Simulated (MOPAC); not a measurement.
# PM6-D3 run of C4H6 (1-butyne)

Wanted: a geometry optimisation of C4H6 (1-butyne). 

The results are computed with MOPAC 23.2.5.

5 further runs of the same task are left out: 5 set aside as unsound or not needed.

**The experiment to reproduce.**

NIST CCCBDB quotes, for the gas: dipole moment 0.78 D.

From Active Thermochemical Tables, for the gas at 298.15 K: heat of formation 39.5 kcal/mol.

The runs below are set against these values where they give the same quantity.

### Step 1. Starting point

The species is C4H6 (10 atoms), meant as a singlet with charge 0. As SMILES, `C#CCC`. All atoms were displaced at random from a relaxed shape. The run starts from this shape.

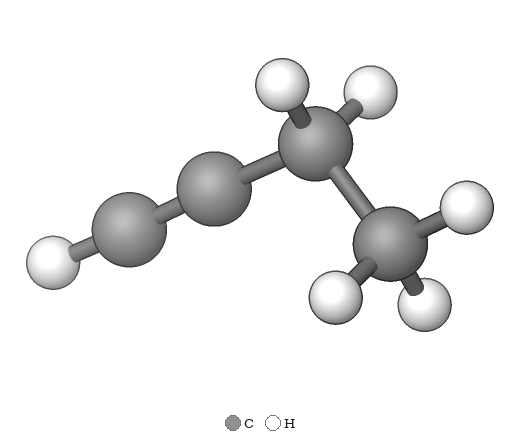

Viewed from a chosen angle; carbon grey, hydrogen white.

### Step 2. A geometry optimisation at PM6-D3

c4h6.mop

```
PM6-D3 PRECISE SINGLET GNORM=0.05 DISP CYCLES=300 GRADIENTS EF AUX(PRECISION=6) T=10M THREADS=1
C4H6 charge 0
C#CCC
C     -0.716985     1.665794    -1.396699
C     -0.046739     0.873190    -0.754015
C      0.715122    -0.079204     0.016530
C     -0.161189    -0.982255     0.866652
H     -1.273080     2.388866    -1.925099
H      1.278852    -0.670668    -0.662571
H      1.397600     0.457697     0.646722
H      0.434565    -1.700541     1.410424
H     -0.743960    -0.395424     1.574843
H     -0.863665    -1.532303     0.242596
```

Started as:

```bash
$ mopac c4h6.mop
```

c4h6.out:

```text
MOPAC v23.2.5
PM6-D3 CALCULATION RESULTS

 *  PM6-D3     - CORRECT DISPERSION USING D3 METHOD
 *  SINGLET    - SPIN STATE DEFINED AS A SINGLET
 *  PRECISE    - TIGHTER CRITERIA TO BE USED
 *  EF         - USE EF ROUTINE FOR MINIMUM SEARCH
 *  THREADS=1  - MULTI-THREADING NOT USED
 *  CYCLES=    - DO A MAXIMUM OF 300 STEPS
 *  GNORM      - EXIT WHEN GRADIENT NORM DROPS BELOW 0.050
 *  AUX        - OUTPUT AUXILIARY INFORMATION
 *  GRADIENTS  - ALL GRADIENTS TO BE PRINTED
 *  DISP       - PRINT DISPERSION AND HYDROGEN BOND ENERGIES
PM6-D3 PRECISE SINGLET GNORM=0.05 DISP CYCLES=300 GRADIENTS EF AUX(PRECISION=6) T=10M THREADS=1
 C4H6 charge 0
 C#CCC
   ATOM   CHEMICAL          X               Y               Z
  NUMBER   SYMBOL      (ANGSTROMS)     (ANGSTROMS)     (ANGSTROMS)

     1       C         -0.71698500  *   1.66579400  *  -1.39669900  *
     2       C         -0.04673900  *   0.87319000  *  -0.75401500  *
     3       C          0.71512200  *  -0.07920400  *   0.01653000  *
     4       C         -0.16118900  *  -0.98225500  *   0.86665200  *
     5       H         -1.27308000  *   2.38886600  *  -1.92509900  *
     6       H          1.27885200  *  -0.67066800  *  -0.66257100  *
     7       H          1.39760000  *   0.45769700  *   0.64672200  *
     8       H          0.43456500  *  -1.70054100  *   1.41042400  *
     9       H         -0.74396000  *  -0.39542400  *   1.57484300  *
    10       H         -0.86366500  *  -1.53230300  *   0.24259600  *

          CARTESIAN COORDINATES

    NO.       ATOM           X           Y           Z

     1         C         -0.7170      1.6658     -1.3967
     2         C         -0.0467      0.8732     -0.7540
     3         C          0.7151     -0.0792      0.0165
     4         C         -0.1612     -0.9823      0.8667
     5         H         -1.2731      2.3889     -1.9251
     6         H          1.2789     -0.6707     -0.6626
     7         H          1.3976      0.4577      0.6467
     8         H          0.4346     -1.7005      1.4104
     9         H         -0.7440     -0.3954      1.5748
    10         H         -0.8637     -1.5323      0.2426

           Empirical Formula: C4 H6  =    10 atoms

      MOLECULAR POINT GROUP   :   Cs

 SINGLET STATE CALCULATION

      RHF CALCULATION, NO. OF DOUBLY OCCUPIED LEVELS = 11

          Geometry optimization using EF

          DIAGONAL MATRIX USED AS START HESSIAN

 CYCLE:     1 TIME:   0.008 TIME LEFT: 10.00M  GRAD.:    65.574 HEAT:  42.46222
 CYCLE:     2 TIME:   0.008 TIME LEFT: 10.00M  GRAD.:   161.847 HEAT:  42.27674
 CYCLE:     3 TIME:   0.000 TIME LEFT: 10.00M  GRAD.:    49.262 HEAT:  40.93383
 CYCLE:     4 TIME:   0.000 TIME LEFT: 10.00M  GRAD.:    35.946 HEAT:  40.49143
 CYCLE:     5 TIME:   0.008 TIME LEFT: 10.00M  GRAD.:    28.512 HEAT:  40.31931
 CYCLE:     6 TIME:   0.000 TIME LEFT: 10.00M  GRAD.:    18.303 HEAT:  40.08354
 CYCLE:     7 TIME:   0.000 TIME LEFT: 10.00M  GRAD.:    20.551 HEAT:  40.07589
 CYCLE:     8 TIME:   0.000 TIME LEFT: 10.00M  GRAD.:     6.530 HEAT:  40.01708
 CYCLE:     9 TIME:   0.008 TIME LEFT: 10.00M  GRAD.:     9.327 HEAT:  40.00676
 CYCLE:    10 TIME:   0.000 TIME LEFT: 10.00M  GRAD.:     2.737 HEAT:  39.99348
 CYCLE:    11 TIME:   0.000 TIME LEFT: 10.00M  GRAD.:     3.774 HEAT:  39.98912
 CYCLE:    12 TIME:   0.008 TIME LEFT: 10.00M  GRAD.:     1.794 HEAT:  39.98564
 CYCLE:    13 TIME:   0.000 TIME LEFT: 10.00M  GRAD.:     1.496 HEAT:  39.98462
 CYCLE:    14 TIME:   0.000 TIME LEFT: 10.00M  GRAD.:     0.873 HEAT:  39.98365
 CYCLE:    15 TIME:   0.000 TIME LEFT: 10.00M  GRAD.:     0.999 HEAT:  39.98322
 CYCLE:    16 TIME:   0.008 TIME LEFT: 10.00M  GRAD.:     0.437 HEAT:  39.98270
 CYCLE:    17 TIME:   0.000 TIME LEFT: 10.00M  GRAD.:     0.410 HEAT:  39.98235
 CYCLE:    18 TIME:   0.000 TIME LEFT: 10.00M  GRAD.:     0.647 HEAT:  39.98186
 CYCLE:    19 TIME:   0.000 TIME LEFT: 10.00M  GRAD.:     0.609 HEAT:  39.98135
 CYCLE:    20 TIME:   0.008 TIME LEFT: 10.00M  GRAD.:     0.525 HEAT:  39.98084
 CYCLE:    21 TIME:   0.000 TIME LEFT: 10.00M  GRAD.:     0.541 HEAT:  39.98036
 CYCLE:    22 TIME:   0.000 TIME LEFT: 10.00M  GRAD.:     0.510 HEAT:  39.97986
 CYCLE:    23 TIME:   0.000 TIME LEFT: 10.00M  GRAD.:     0.307 HEAT:  39.97962
 CYCLE:    24 TIME:   0.008 TIME LEFT: 10.00M  GRAD.:     0.188 HEAT:  39.97951
 CYCLE:    25 TIME:   0.000 TIME LEFT: 10.00M  GRAD.:     0.164 HEAT:  39.97947
 CYCLE:    26 TIME:   0.000 TIME LEFT: 10.00M  GRAD.:     0.064 HEAT:  39.97942
 CYCLE:    27 TIME:   0.000 TIME LEFT: 10.00M  GRAD.:     0.039 HEAT:  39.97941

     GRADIENT =  0.03858 IS LESS THAN CUTOFF =  0.05000

 -------------------------------------------------------------------------------
 PM6-D3 PRECISE SINGLET GNORM=0.05 DISP CYCLES=300 GRADIENTS EF AUX(PRECISION=6) T=10M THREADS=1
 C4H6 charge 0
 C#CCC

     GEOMETRY OPTIMISED USING EIGENVECTOR FOLLOWING (EF).
     SCF FIELD WAS ACHIEVED

                              PM6-D3 CALCULATION

          FINAL HEAT OF FORMATION =         39.97941 KCAL/MOL =     167.27386 KJ/MOL

          TOTAL ENERGY            =     -13149.62536 KCAL/MOL = ELECTRONIC ENERGY + CORE-CORE REPULSION
          ENERGY OF ATOMS         =      13178.78426 KCAL/MOL
                              SUM =         29.15890 KCAL/MOL
          DISPERSION ENERGY       =         -1.17948 KCAL/MOL
                              SUM =         27.97941 KCAL/MOL = FINAL HEAT OF FORMATION

     *    WARNING - An energy term is incorrect or missing!

     *    FINAL HEAT OF FORMATION     =     39.97941 KCAL/MOL
     *    SUM OF CONTRIBUTIONS TO HoF =     27.97941 KCAL/MOL
     *                     DIFFERENCE =     12.00000 KCAL/MOL

          TOTAL ENERGY            =       -570.22173 EV
          ELECTRONIC ENERGY       =      -1902.36648 EV
          CORE-CORE REPULSION     =       1332.14475 EV
          COSMO AREA              =        107.23 SQUARE ANGSTROMS
          COSMO VOLUME            =         90.19 CUBIC ANGSTROMS

          GRADIENT NORM           =          0.03858          =       0.01220 PER ATOM
          IONIZATION POTENTIAL    =         10.620754 EV
          HOMO LUMO ENERGIES (EV) =        -10.621  1.834
          NO. OF FILLED LEVELS    =         11
          MOLECULAR WEIGHT        =         54.0914         POINT GROUP:  Cs

          MOLECULAR DIMENSIONS (Angstroms)

            Atom       Atom       Distance
            H     8    H     5     5.52529
            H    10    H     7     3.05909
            H     9    H     6     2.88818

          SCF CALCULATIONS        =         32

          WALL-CLOCK TIME         =      0.078 SECONDS
          COMPUTATION TIME        =      0.076 SECONDS

       FINAL  POINT  AND  DERIVATIVES

   PARAMETER     ATOM    TYPE            VALUE        GRADIENT
      1          1  C    CARTESIAN X    -0.712177     -0.005358  KCAL/ANGSTROM
      2          1  C    CARTESIAN Y     1.670108     -0.005154  KCAL/ANGSTROM
      3          1  C    CARTESIAN Z    -1.384723      0.002847  KCAL/ANGSTROM
      4          2  C    CARTESIAN X    -0.062173      0.007347  KCAL/ANGSTROM
      5          2  C    CARTESIAN Y     0.877094     -0.005720  KCAL/ANGSTROM
      6          2  C    CARTESIAN Z    -0.752199     -0.001529  KCAL/ANGSTROM
      7          3  C    CARTESIAN X     0.716235     -0.007942  KCAL/ANGSTROM
      8          3  C    CARTESIAN Y    -0.072889     -0.005267  KCAL/ANGSTROM
      9          3  C    CARTESIAN Z     0.005435     -0.002948  KCAL/ANGSTROM
     10          4  C    CARTESIAN X    -0.171348      0.003679  KCAL/ANGSTROM
     11          4  C    CARTESIAN Y    -0.978947     -0.001329  KCAL/ANGSTROM
     12          4  C    CARTESIAN Z     0.862148     -0.002174  KCAL/ANGSTROM
     13          5  H    CARTESIAN X    -1.267066     -0.001860  KCAL/ANGSTROM
     14          5  H    CARTESIAN Y     2.349785      0.004530  KCAL/ANGSTROM
     15          5  H    CARTESIAN Z    -1.926994     -0.002832  KCAL/ANGSTROM
     16          6  H    CARTESIAN X     1.333534      0.019079  KCAL/ANGSTROM
     17          6  H    CARTESIAN Y    -0.691536      0.002208  KCAL/ANGSTROM
     18          6  H    CARTESIAN Z    -0.687563     -0.000433  KCAL/ANGSTROM
     19          7  H    CARTESIAN X     1.443680     -0.014665  KCAL/ANGSTROM
     20          7  H    CARTESIAN Y     0.468988     -0.002981  KCAL/ANGSTROM
     21          7  H    CARTESIAN Z     0.654426      0.003091  KCAL/ANGSTROM
     22          8  H    CARTESIAN X     0.429102     -0.008683  KCAL/ANGSTROM
     23          8  H    CARTESIAN Y    -1.699168      0.005921  KCAL/ANGSTROM
     24          8  H    CARTESIAN Z     1.428268     -0.004937  KCAL/ANGSTROM
     25          9  H    CARTESIAN X    -0.761650      0.014832  KCAL/ANGSTROM
     26          9  H    CARTESIAN Y    -0.396754     -0.000738  KCAL/ANGSTROM
     27          9  H    CARTESIAN Z     1.580718      0.010480  KCAL/ANGSTROM
     28         10  H    CARTESIAN X    -0.879380     -0.006429  KCAL/ANGSTROM
     29         10  H    CARTESIAN Y    -1.545277      0.008530  KCAL/ANGSTROM
     30         10  H    CARTESIAN Z     0.244297     -0.001565  KCAL/ANGSTROM

   ATOM   CHEMICAL          X               Y               Z
  NUMBER   SYMBOL      (ANGSTROMS)     (ANGSTROMS)     (ANGSTROMS)

     1       C         -0.71217682  *   1.67010825  *  -1.38472287  *
     2       C         -0.06217326  *   0.87709360  *  -0.75219900  *
     3       C          0.71623507  *  -0.07288883  *   0.00543541  *
     4       C         -0.17134756  *  -0.97894679  *   0.86214766  *
     5       H         -1.26706620  *   2.34978539  *  -1.92699420  *
     6       H          1.33353390  *  -0.69153578  *  -0.68756288  *
     7       H          1.44368039  *   0.46898762  *   0.65442589  *
     8       H          0.42910175  *  -1.69916793  *   1.42826831  *
     9       H         -0.76164975  *  -0.39675420  *   1.58071800  *
    10       H         -0.87938024  *  -1.54527746  *   0.24429710  *

                             CARTESIAN COORDINATES

   1    C       -0.712176821     1.670108248    -1.384722866
   2    C       -0.062173263     0.877093600    -0.752198996
   3    C        0.716235068    -0.072888829     0.005435407
   4    C       -0.171347557    -0.978946787     0.862147657
   5    H       -1.267066205     2.349785394    -1.926994205
   6    H        1.333533898    -0.691535782    -0.687562884
   7    H        1.443680390     0.468987616     0.654425888
   8    H        0.429101752    -1.699167928     1.428268314
   9    H       -0.761649747    -0.396754199     1.580718002
  10    H       -0.879380244    -1.545277463     0.244297098

           Empirical Formula: C4 H6  =    10 atoms

      MOLECULAR POINT GROUP   :   Cs

                  EIGENVALUES
 -28.07010 -25.83601 -22.51784 -18.26048 -15.63795 -15.47918 -13.95339 -12.81445
 -12.65089 -10.78069 -10.62075   1.83436   1.91546   4.02332   4.34323   5.26045
   5.65489   5.84964   5.86986   6.50103   6.64610   7.22624

              NET ATOMIC CHARGES AND DIPOLE CONTRIBUTIONS

  ATOM NO.   TYPE          CHARGE      No. of ELECS.   s-Pop       p-Pop
    1          C          -0.279921        4.2799     1.14852     3.13140
    2          C          -0.033282        4.0333     1.12169     2.91159
    3          C          -0.197313        4.1973     1.06334     3.13398
    4          C          -0.448009        4.4480     1.08162     3.36639
    5          H           0.196472        0.8035     0.80353
    6          H           0.151789        0.8482     0.84821
    7          H           0.151781        0.8482     0.84822
    8          H           0.148042        0.8520     0.85196
    9          H           0.155174        0.8448     0.84483
   10          H           0.155268        0.8447     0.84473
 DIPOLE           X         Y         Z       TOTAL
 POINT-CHG.     0.568    -0.811     0.655     1.187
 HYBRID        -0.073     0.054    -0.041     0.100
 SUM            0.495    -0.757     0.614     1.093

          ATOMIC ORBITAL ELECTRON POPULATIONS

     Atom    s        px        py        pz
    1  C   1.14852   1.03831   1.04561   1.04748
    2  C   1.12169   0.97633   0.96723   0.96803
    3  C   1.06334   1.03827   1.03182   1.06388
    4  C   1.08162   1.12452   1.11647   1.12541
    5  H   0.80353
    6  H   0.84821
    7  H   0.84822
    8  H   0.85196
    9  H   0.84483
   10  H   0.84473

 *                    *
 * JOB ENDED NORMALLY *
 *                    *

 TOTAL JOB TIME:             0.08 SECONDS

 == MOPAC DONE ==
```

It took 0.1 s on 1 thread of Arm Neoverse N1, shared host.

Steps, from the record of the run:

```
step  energy from the first frame kept (eV)  largest force (eV/Å)
   0                                 0.0000                1.5634
   2                                -0.0663                1.3014
   4                                -0.0929                0.8022
   6                                -0.1035                0.6408
   8                                -0.1065                0.3071
  10                                -0.1072                0.1095
  12                                -0.1074                0.0325
  14                                -0.1075                0.0240
  16                                -0.1075                0.0089
  18                                -0.1076                0.0132
  20                                -0.1076                0.0136
  22                                -0.1077                0.0063
  24                                -0.1077                0.0041
  26                                -0.1077                0.0008
```

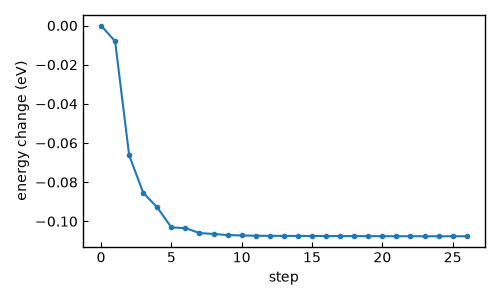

Energy along the run.

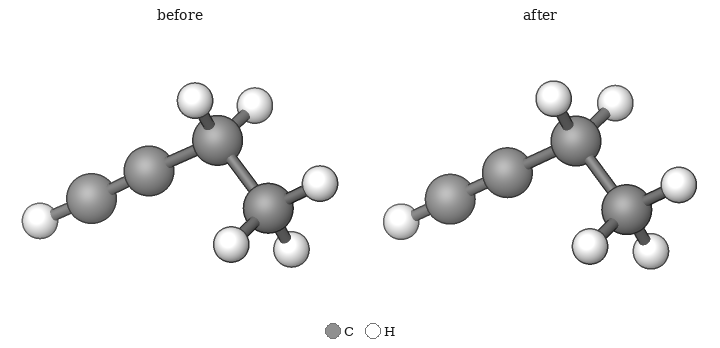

Before and after, at one scale.

After the run. Bond lengths: C1–C2 1.205 Å, C2–C3 1.443 Å, C3–C4 1.531 Å, C1–H5 1.031 Å, C3–H6 1.115 Å, C3–H7 1.115 Å, C4–H8 1.095 Å, C4–H9 1.097 Å, C4–H10 1.097 Å. Some angles: C1–C2–C3 180.0°, C2–C3–C4 111.8°, C2–C1–H5 179.9°, C2–C3–H6 109.7°, C2–C3–H7 109.7°, C4–C3–H6 109.9°, C4–C3–H7 109.9°, C3–C4–H8 111.1°, C3–C4–H9 111.4°, C3–C4–H10 111.4°.

### Step 3. Outcome

Level: PM6-D3.

| quantity | value |
| --- | --- |
| total energy at the end | -20.95526 Eh |
| dipole moment | 1.09 D |
| HOMO energy | -10.62 eV |
| LUMO energy | 1.83 eV |
| HOMO–LUMO gap | 12.46 eV |
| dispersion energy | -4.93 kJ/mol |
| heat of formation | 40.0 kcal/mol |

In words: At the final geometry: Bond lengths: C1–C2 1.205 Å, C2–C3 1.443 Å, C3–C4 1.531 Å, C1–H5 1.031 Å, C3–H6 1.115 Å, C3–H7 1.115 Å, C4–H8 1.095 Å, C4–H9 1.097 Å, C4–H10 1.097 Å. Some angles: C1–C2–C3 180.0°, C2–C3–C4 111.8°, C2–C1–H5 179.9°, C2–C3–H6 109.7°, C2–C3–H7 109.7°, C4–C3–H6 109.9°, C4–C3–H7 109.9°, C3–C4–H8 111.1°, C3–C4–H9 111.4°, C3–C4–H10 111.4°. The optimisation took 26 steps and changed the energy by -0.108 eV. The measured dipole moment is 0.78 D (NIST CCCBDB); the computed value is 0.31 D (40 %) too high. The measured heat of formation at 298 K is 39.5 kcal/mol (Active Thermochemical Tables); the method is off by +0.5 kcal/mol.
